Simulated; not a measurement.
# How TlCl (Pm-3m) expands on warming, part 2 of 3

How much does TlCl expand with temperature?

DFT RPBE, scalar-relativistic, plane waves, PAW.

So far. Step 2 (Probe on a coarse mesh): The start is under 3.5 GPa at this level and looks like an insulator or semiconductor on this mesh.

The database entry behind the starting cell differs from later determinations by our own check (0.1 to 0.3 % short, probably kX units), so it need not match the best structure at ambient conditions.

### Step 4. A second relaxation

The relaxation is run once more from where the first one ended, as the script does after a large change of volume or of the gap, with mesh and occupations reviewed.

input.yaml

```yaml
crystal:
  lattice:
    - [4.0458263245, 0.0, 0.0]
    - [0.0, 4.0458263245, 0.0]
    - [0.0, 0.0, 4.0458263245]
  atoms:
    - { symbol: Tl, position: [0.0, 0.0, 0.0] }
    - { symbol: Cl, position: [0.5, 0.5, 0.5] }
kpoints:
  mp_grid: { grid: [6, 6, 6] }
hamiltonian:
  xc: rpbe
scf:
  occupations: { method: gaussian, width: 0.02 }
  lower_state_search: "off"
output:
  forces: true
  stress: true
  eigenvalues: true
  write_density: true
  write_potential: true
  elf: true
  volumetric_format: npy
relax:
  adjacent_minimum: "off"
  f_tol: 0.005
  max_steps: 80
  cell: { stress_tol: 0.05 }
```

Command:

```
$ dft run input.yaml --threads 8 --pin off --max-ram 16384MiB --backend cpu --events-out ev --progress --plain --runs-dir out
```

Numbers of over 12 decimals in the logs are rounded to 6 here.

What it wrote:

```text
[...]
Crystal: 2 atoms, lattice volume = 66.225 Å³
Basis set: ecut = 420 eV, 1309 PW (Γ), exchange–correlation on 60×60×60 points (8 copies of the dense FFT grid, shifted against one another)
Bands: 14, of which v1, the nominal top of the filled ones, is band 10 counted from 1 (9 counted from 0)
Symmetry: 48 space group operations
[...]
k-points: 20 of 216
[...]
SCF iter   1: F=—  HF=-12544.424889 eV  |F-HF|=—  |Δ(HF+E_count)|=         —  Δρ=3.57e-3  dr2=1.40e-2  ethr=1.77e-3  ⟨swp⟩=6.3  Hψ=1590  notcnv=0
[...]
SCF iter   6: F=-12544.421740 eV  HF=-12544.421740 eV  |F-HF|=3.15e-8  |Δ(HF+E_count)|=   2.84e-6  Δρ=5.12e-6  dr2=2.01e-8  ethr=5.00e-10  ⟨swp⟩=11.0  Hψ=2196  notcnv=0
SCF 1 converged in 6 iterations: F = -12544.421740 eV  dr2 = 2.01e-8
[...]
relax step   1: F+E_penalty+E_count = -12544.42174034 eV  Δ(F+E_penalty+E_count) = +0.000e0 eV  max|allowed force component| = 3.418e-30 eV/Å  Δτ_max = 0.0000 Å  P = -0.011 GPa  Ω = 66.225 Å³  (6 SCF iters, dr2 threshold 1.00e-7 eV, accepted)
[...]
SCF iter   8: F=-12544.421740 eV  HF=-12544.421740 eV  |F-HF|=1.82e-12  |Δ(HF+E_count)|=  2.00e-11  Δρ=8.60e-8  dr2=5.68e-12  ethr=1.00e-12  ⟨swp⟩=5.0  Hψ=1134  notcnv=0
SCF 2 converged in 8 iterations: F = -12544.421740 eV  dr2 = 5.68e-12
relax step   2: F+E_penalty+E_count = -12544.42174036 eV  Δ(F+E_penalty+E_count) = -1.602e-8 eV  max|allowed force component| = 1.085e-30 eV/Å  Δτ_max = 0.0000 Å  P = -0.011 GPa  Ω = 66.225 Å³  stress off target by 1.10e-2 GPa  SCF on the basis re-selected at this cell (its energy is not comparable with the rows above)  (8 SCF iters)
[...]
SCF converged after 8 iterations
Free energy (F): -12544.421740 eV
[...]
Internal energy: -12544.421740 eV  (E = F + TS)
E sigma→0 (E₀):  -12544.421740 eV
Fermi energy:    4.660350 eV
[...]
--- Stress (GPa, compression-positive) ---
       -0.011015      -0.000000       0.000000
        0.000000      -0.011015      -0.000000
        0.000000       0.000000      -0.011015
  P = ⅓ Tr σ = -0.0110 GPa (-0.110 kbar)
--- Band table (eV; the first three rows and the last of 20) ---
  k-point 0: bands = [... 6 lower, -0.7945, 2.5136, 2.5136, 2.5136, 10.6603, 10.6603, 10.6603, 11.6867]
  k-point 1: bands = [... 6 lower, -0.8897, 2.5834, 2.5834, 2.6205, 8.9059, 10.4761, 10.4761, 11.8663]
  k-point 2: bands = [... 6 lower, -1.0889, 2.7296, 2.7296, 3.0031, 6.9084, 10.0936, 10.0936, 12.3619]
  k-point 19: bands = [... 6 lower, 1.0085, 2.1007, 2.1007, 2.1007, 6.5491, 6.5491, 6.5491, 15.5887]
--- Relaxed structure (1 steps of the walk, 1 accepted, 1 SCFs on fresh bases) ---
[...]
cell:  # Å, volume = 66.2250 Å³
    - [4.0458263245, 0.0, 0.0]
    - [0.0, 4.0458263245, 0.0]
    - [0.0, 0.0, 4.0458263245]
  atoms:
    - { symbol: Tl, position: [0.0, 0.0, 0.0] }
    - { symbol: Cl, position: [0.5, 0.5, 0.5] }
```

It took 0.89 s on 8 threads of Arm Neoverse V1, shared host; peak memory 0.36 GiB; 4.4 s of CPU time.

Little changed from the start: no atom moved by 0.005 Å and no cell edge by 0.1 %.

This step gave:

```
pressure : -0.01101 GPa
```

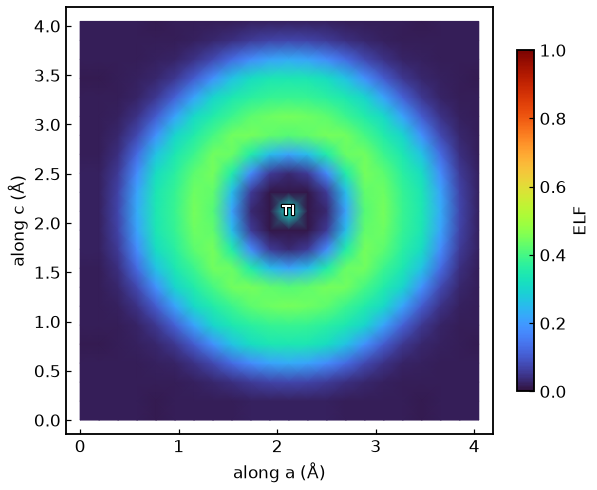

ELF in the ac plane at fractional y = 0.000, with atoms of Tl within 0.2 Å of it. It is the smooth field of the valence electrons, not physical close to the nuclei. The map starts off the cell's origin, so that atoms lie inside it.

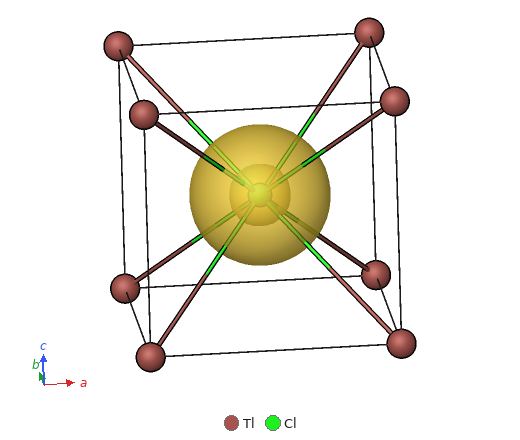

Surface of ELF = 0.79.

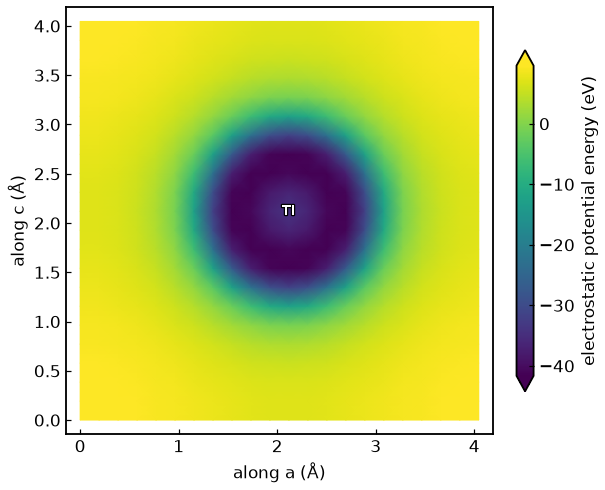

Electrostatic potential energy in the ac plane at fractional y = 0.000, with atoms of Tl within 0.2 Å of it. With pseudopotentials it is smooth inside the atoms' cores, unlike the true potential. The map starts off the cell's origin, so that atoms lie inside it.

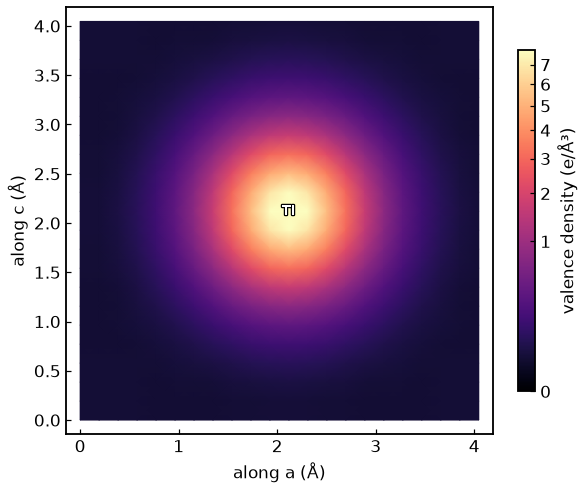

Valence density in the ac plane at fractional y = 0.000, with atoms of Tl within 0.2 Å of it. It is the smooth field of the valence electrons, not physical close to the nuclei. The map starts off the cell's origin, so that atoms lie inside it. The colour scale is stretched toward low values.

### Step 5. Tight relaxation

The relaxation is repeated with tighter thresholds on force and stress, since phonons are sensitive to what is left; a change of mesh or smearing in the input moves the cell too.

input.yaml, the sections that differ from step 4:

```yaml
scf:
  occupations: { method: fixed }
  lower_state_search: "off"
output:
  forces: true
  stress: true
  eigenvalues: true
relax:
  adjacent_minimum: "off"
  f_tol: 0.001
  max_steps: 60
  cell: { stress_tol: 0.01 }
# crystal, kpoints, hamiltonian: as in step 4
```

What it wrote:

```text
[...]
Crystal: 2 atoms, lattice volume = 66.225 Å³
Basis set: ecut = 420 eV, 1309 PW (Γ), exchange–correlation on 60×60×60 points (8 copies of the dense FFT grid, shifted against one another)
Bands: 14, of which v1, the nominal top of the filled ones, is band 10 counted from 1 (9 counted from 0)
Symmetry: 48 space group operations
[...]
k-points: 20 of 216
[...]
k-point 19: bands = [... 6 lower, 1.0120, 2.1026, 2.1026, 2.1026, 6.5515, 6.5515, 6.5515, 15.5931]
--- Relaxed structure (2 steps of the walk, 2 accepted, 1 SCFs on fresh bases) ---
[...]
cell:  # Å, volume = 66.2067 Å³
    - [4.045454, 0, 0]
    - [0, 4.045454, 0]
    - [0, 0, 4.045454]
  atoms:
    - { symbol: Tl, position: [0, 0, 0] }
    - { symbol: Cl, position: [0.500000, 0.500000, 0.500000] }
[key lines of the parts left out:]
SCF converged after 10 iterations
Free energy (F): -12544.421744 eV
Fermi energy:    3.368505 eV
P = ⅓ Tr σ = -0.0070 GPa (-0.070 kbar)
```

Run time: 1.1 s. Hardware: 8 threads; peak memory 0.36 GiB; 5.6 s of CPU time.

Little changed from the start: no atom moved by 0.005 Å and no cell edge by 0.1 %.

Numbers from this step:

* pressure: -0.006991 GPa
* gap on the k-mesh: 2.589 eV
* volume per atom: 33.10 Å³/atom

The residual pressure is -0.0070 GPa, small enough for phonons.

### Step 6. The quasi-harmonic study

The study relaxes the crystal at several strains, solves the phonons on some of them and minimises the free energy at each temperature (static energy, vibrations, the electrons in a metal, and PV under a set pressure); the q-mesh sets how far the force constants reach.

input.yaml, the sections that differ from step 5:

```yaml
crystal:
  lattice:
    - [4.0454535242, 0.0, 0.0]
    - [0.0, 4.0454535242, 0.0]
    - [0.0, 0.0, 4.0454535242]
  atoms:
    - { symbol: Tl, position: [0.0, 0.0, 0.0] }
    - { symbol: Cl, position: [0.5, 0.5, 0.5] }
output:
  eigenvalues: true
phonons:
  method: dfpt
  qmesh: [2, 2, 2]
  temperatures: { t_max: 500.0, t_step: 25 }
  thermal_expansion: {}
# kpoints, hamiltonian, scf: as in step 5
# relax: removed
```

What it wrote:

```text
The last accepted step is kept in <dir> (removed where the run ends without a failure and the disk answers)
Engine: dft, aarch64-unknown-linux-gnu
Pseudopotentials: kind: paw
Pseudopotential: Tl, paw, valence charge 13, recommended cutoff 420 eV (normal), Tl.paw
Pseudopotential: Cl, paw, valence charge 7, recommended cutoff 420 eV (normal), Cl.paw
Functional definition: RPBE
  parameter kappa = 0.804
  parameter beta = 0.066725
  exchange = rpbe_x(kappa = kappa, mu = beta*pi^2/3)
  correlation = pbe_c(beta = beta)
Crystal: 2 atoms, lattice volume = 66.207 Å³
Basis set: ecut = 487.2 eV, 1647 PW (Γ), exchange–correlation on 60×60×60 points (8 copies of the dense FFT grid, shifted against one another)
Bands: 14, of which v1, the nominal top of the filled ones, is band 10 counted from 1 (9 counted from 0)
Symmetry: 48 space group operations
Space group: Pm-3m (ITA 221), of the structure as read, at distance tolerance 4.0e-5 Å
k-points: 20 of 216
Non-local potential: Tl, projectors of the file, l = 0: 2, l = 1: 2, l = 2: 2, l = 3: 1
Non-local potential: Cl, projectors of the file, l = 0: 2, l = 1: 2, l = 2: 2
PAW form: soft (Blöchl's): semilocal exchange-correlation on the pseudo side does not see the compensation charge
PAW frozen core: Tl, regenerated for the run's functional, and the local potential with it (the file was generated under x = pbe(κ = 0.804, μ = 0.219515), c = pbe(β = 0.066725))
PAW frozen core: Cl, regenerated for the run's functional, and the local potential with it (the file was generated under x = pbe(κ = 0.804, μ = 0.219515), c = pbe(β = 0.066725))
PAW one-centre angular grid: Tl, 590 points (default); XC on 64 Gauss nodes
PAW one-centre angular grid: Cl, 110 points (default); XC on 64 Gauss nodes
Initial density: superposition of atomic densities (neutral atoms: chi_scale 0, normalization atom), corrected by the library's trained network
Initial wavefunctions: pseudopotential atomic-orbital guess
Functional: x = rpbe, c = pbe(β = 0.066725)
SCF iter   1: F=—  HF=-12544.426016 eV  |F-HF|=—  |Δ(HF+E_count)|=         —  Δρ=3.60e-3  dr2=1.43e-2  ethr=1.77e-3  ⟨swp⟩=4.3  Hψ=1256  notcnv=0  defer=25
preconditioner: auto → Resta (q_TF=auto, 2.235 Å⁻¹)  ε∞=3.4  [insulator: Δε(μ)=2.634 eV  Ē_g=13.200 eV  n_scr=18 (ndim 8)  ℏωp=20.4 eV  f_vac=0.000  ε∞_Penn≈3.4]
SCF iter   2: F=—  HF=-12544.422769 eV  |F-HF|=—  |Δ(HF+E_count)|=   3.25e-3  Δρ=1.42e-3  dr2=1.06e-3  ethr=7.14e-5  ⟨swp⟩=2.2  Hψ=543  notcnv=0  defer=34
SCF iter   3: F=—  HF=-12544.422773 eV  |F-HF|=—  |Δ(HF+E_count)|=   4.56e-6  Δρ=6.45e-4  dr2=2.69e-4  ethr=5.32e-6  ⟨swp⟩=3.0  Hψ=488  notcnv=0  defer=34
[...]
relax step   1: F+E_penalty+E_count = -12544.42289729 eV  Δ(F+E_penalty+E_count) = +0.000e0 eV  max|allowed force component| = 2.399e-30 eV/Å  Δτ_max = 0.0000 Å  (8 SCF iters, accepted)
SCF converged after 8 iterations
Free energy (F): -12544.422897 eV
Harris-Foulkes:  -12544.422897 eV  (|F-HF|=1.46e-11)
Internal energy: -12544.422897 eV  (E = F + TS)
E sigma→0 (E₀):  -12544.422897 eV
Fermi energy:    3.368503 eV
--- Per-component energies (eV) ---
  E_band       = -68.338906
  E_kinetic    = 491.341501
  E_local      = -1308.918645  (includes V_loc(G=0)·N_el)
  E_nonlocal   = 345.407793
  E_hartree    = 466.056086
  E_xc         = -338.974069
  E_vxc        = -263.536832  (∫ρ·V_xc dr)
  E_paw        = -10838.817578  (= ΣΔE_a)
  E_vpaw       = -264.745008  (= ΣTr[D̂ρ^β])
  E_aug_tail   = 0.000066  (compensation charges beyond the density's cutoff)
  E_ewald      = -1360.575143
  E_core_change = 0.057091  (= ΣΔE_core)
  E_smearing   = -0.000000  (= −TS)
  E_closure    = 0.000000  (closes the sum)
  Σ components = -12544.422897   (vs F -12544.422897, Δ=0.00e0)
--- Forces (eV/Å), atoms counted from 1 ---
  atom   1  Tl    -0.00000000     0.00000000     0.00000000
  atom   2  Cl     0.00000000    -0.00000000    -0.00000000
  max |Σ_I F_I| component: 3.62e-30 eV/Å
--- Stress (GPa, compression-positive) ---
       -0.008535       0.000000       0.000000
        0.000000      -0.008535       0.000000
        0.000000      -0.000000      -0.008535
  P = ⅓ Tr σ = -0.0085 GPa (-0.085 kbar)
--- Band table (eV; the first three rows and the last of 20) ---
  k-point 0: bands = [... 6 lower, -0.7918, 2.5155, 2.5155, 2.5155, 10.6642, 10.6642, 10.6642, 11.6887]
  k-point 1: bands = [... 6 lower, -0.8872, 2.5853, 2.5853, 2.6226, 8.9091, 10.4798, 10.4798, 11.8684]
  k-point 2: bands = [... 6 lower, -1.0867, 2.7316, 2.7316, 3.0057, 6.9111, 10.0970, 10.0970, 12.3639]
  k-point 19: bands = [... 6 lower, 1.0123, 2.1024, 2.1024, 2.1024, 6.5512, 6.5512, 6.5512, 15.5925]
── thermal expansion: 3 new cells, 3 in all ──
thermal expansion: relaxation of cell 2
thermal expansion: relaxation of cell 3
── thermal expansion: 2 new cells, 5 in all ──
thermal expansion: relaxation of cell 4
thermal expansion: phonons of cell 4
WARN: thermal expansion: vibrations_at_or_below_zero in the phonons of 1 cell: 4
this run last wrote the structure of step 1 to <dir>
--- Relaxed structure (1 steps of the walk, 1 accepted, 0 SCFs on fresh bases) ---
  F+E_penalty+E_count = -12544.42289729 eV   max|allowed force component| = 2.399e-30 eV/Å
  atoms:
    - { symbol: Tl, position: [0.0, 0.0, 0.0] }
    - { symbol: Cl, position: [0.5, 0.5, 0.5] }
--- Thermal expansion: 5 cells in 2 rounds, 0 GPa ---
  no lower state was looked for at cell 4: scf.lower_state_search: off
  not told: vibrations stand at or below zero in cell 4 (1.875 modes a cell, the lowest at -43.2 cm⁻¹): the crystal is at no minimum there, or its k-points are too few: type the crystal that it becomes, another pressure, or a denser kpoints.mp_grid, in a new run
  vibrations_at_or_below_zero in the phonons of 1 cell: 4
Error: vibrations stand at or below zero in cell 4 (1.875 modes a cell, the lowest at -43.2 cm⁻¹): the crystal is at no minimum there, or its k-points are too few: type the crystal that it becomes, another pressure, or a denser kpoints.mp_grid, in a new run
```

The job ended after 24 s (8 threads; peak memory 0.63 GiB).

The run ended with an error.

The program's message: “vibrations stand at or below zero in cell 4 (1.875 modes a cell, the lowest at -43.2 cm⁻¹): the crystal is at no minimum there, or its k-points are too few: type the crystal that it becomes, another p …”

(Part 2 of 3 ends here.)

[Logs are printed without paths, hosts, clocks, repeated set-up lines and the standing remarks that a program may print on its own settings, such as how far it seeks lower states.]

[Hosts, paths, dates, database ids (printed as entryN), source tags and the programs' standing remarks are cut or masked in the printed files.]

[A step with changed settings may run another functional than the one named; its input shows which.]
